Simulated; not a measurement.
# How W₂C reflects light

W₂C in the trigonal space group P3̄m1, with a = 3.070 Å and c = 4.678 Å. The run used r²SCAN, from independent transitions between the bands, on a mesh of 15 × 15 × 9 k-points. The carriers enter as a Drude term with a damping of 0.05 eV, which is set by hand. The field points along the optic axis.

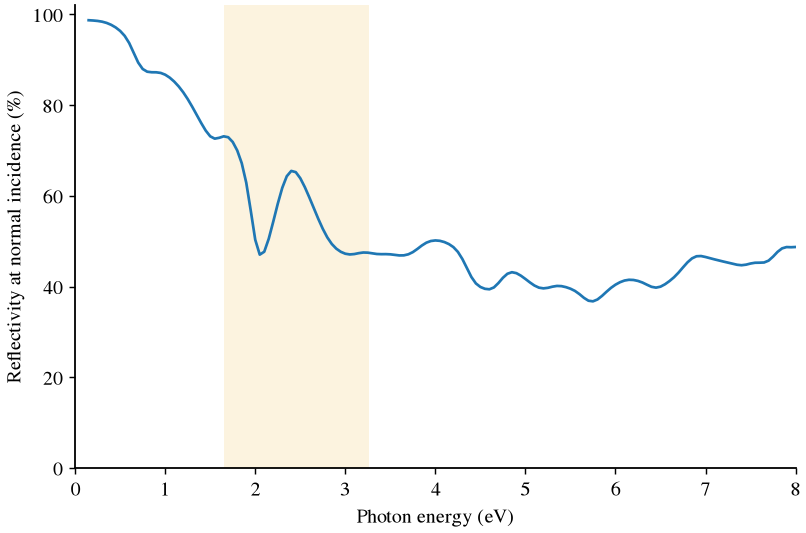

At 0.5 eV the metal reflects 96 % of the light. Within the visible range (shaded) the value runs between 47 and 73 %. The carriers alone would have a plasma energy of 8.1 eV; transitions between bands shape the curve as well.

Local fields are left out. Spin–orbit coupling, sizeable for W, isn't included.

Values given without a source come from calculations.

Measured cost: 61 s on 4 threads of Intel Xeon at 2.70GHz, shared host (SCF and optical response, r2SCAN, W2C, 3 atoms, k-mesh 12×12×7, cutoff 500 eV, dense mesh 15×15×9).
